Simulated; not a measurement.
**RbCl: density, localisation and related maps**

```xyz
8
Lattice="6.3343 0.0000 0.0000 0.0000 6.3343 0.0000 0.0000 0.0000 6.3343" Properties=species:S:1:pos:R:3 pbc="T T T"
Rb    0.0000    0.0000    0.0000
Rb    3.1671    3.1671    0.0000
Rb    3.1671    0.0000    3.1671
Rb    0.0000    3.1671    3.1671
Cl    3.1671    0.0000    0.0000
Cl    0.0000    3.1671    0.0000
Cl    0.0000    0.0000    3.1671
Cl    3.1671    3.1671    3.1671
```

Space group Fm-3m.

The calculation used an electronic-structure code, DFT LDA, scalar-relativistic, plane waves, PAW.

Core electrons are frozen (PAW), and the valence fields are smoothed inside the atomic spheres.

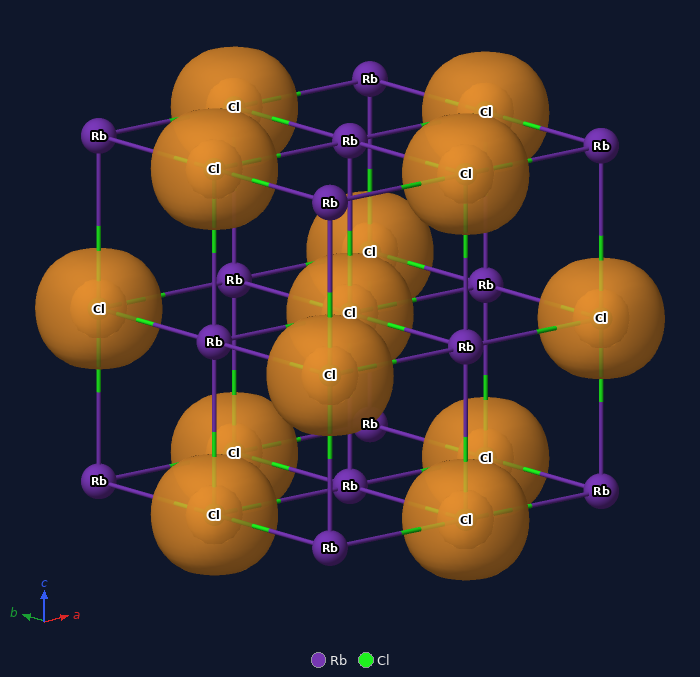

Figure 1. Isosurface of the electron localisation function at 0.8 (orange), seen at an oblique angle. Core shells and regions of very low density are left out. Sticks mark near contacts.

### Describe the localisation domains.

The ELF exceeds this value in four regions wrapped around Cl (the valence shell of each), counted in one cell of 8 atoms. Any copies at cell faces, edges or corners count once.


Rb–Cl (3.17 Å): the ELF is about 0.05 at the midpoint: an ionic contact with no shared pair.

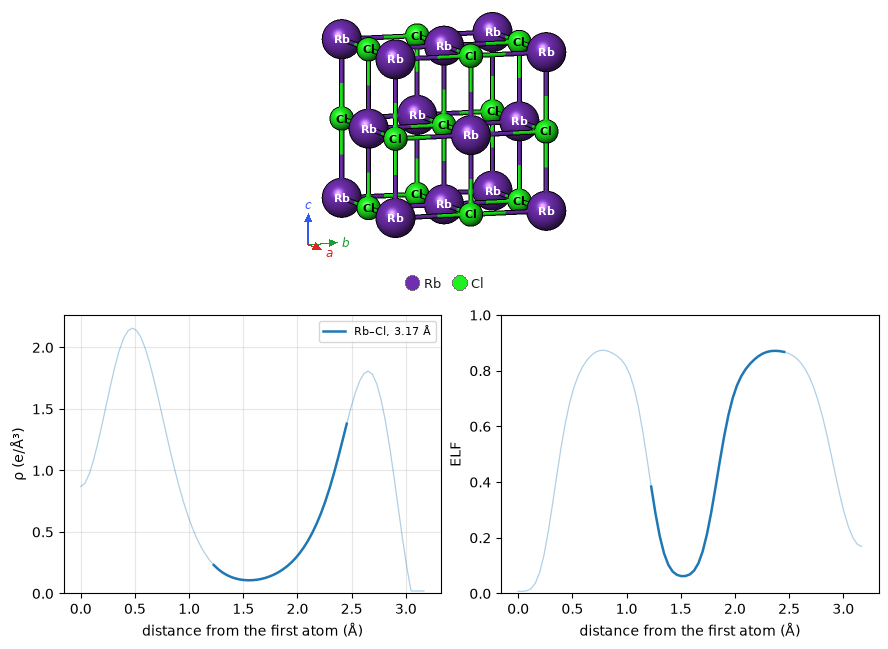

Figure 2. Valence pseudo-density and electron localisation function along straight lines between neighbouring atoms. Thin, pale parts lie inside the atomic spheres. The structure is drawn too.

### What can be read from the curves?

Rb–Cl (3.17 Å): ρ at the midpoint is about 0.11 e/Å³; the ELF is about 0.05 at the midpoint; a closed-shell, largely ionic contact.

### Does the calculation give a band gap?

It is gapped, with a Kohn–Sham gap of 4.9 eV on the k-point mesh (the band edges may lie off the mesh, which would make the gap smaller).

Timing: the LDA single point behind this (2 atoms in its input) took 1.7 s of wall time on one thread of AMD EPYC 7R43 (Zen 3), with a peak memory of 0.35 GiB. The command was `dft run input.yaml --threads 1 --pin off --max-ram 2048MiB --backend cpu --events-out ev --progress --plain --runs-dir out`. The host was shared, so the time is rough. The program was a development build.
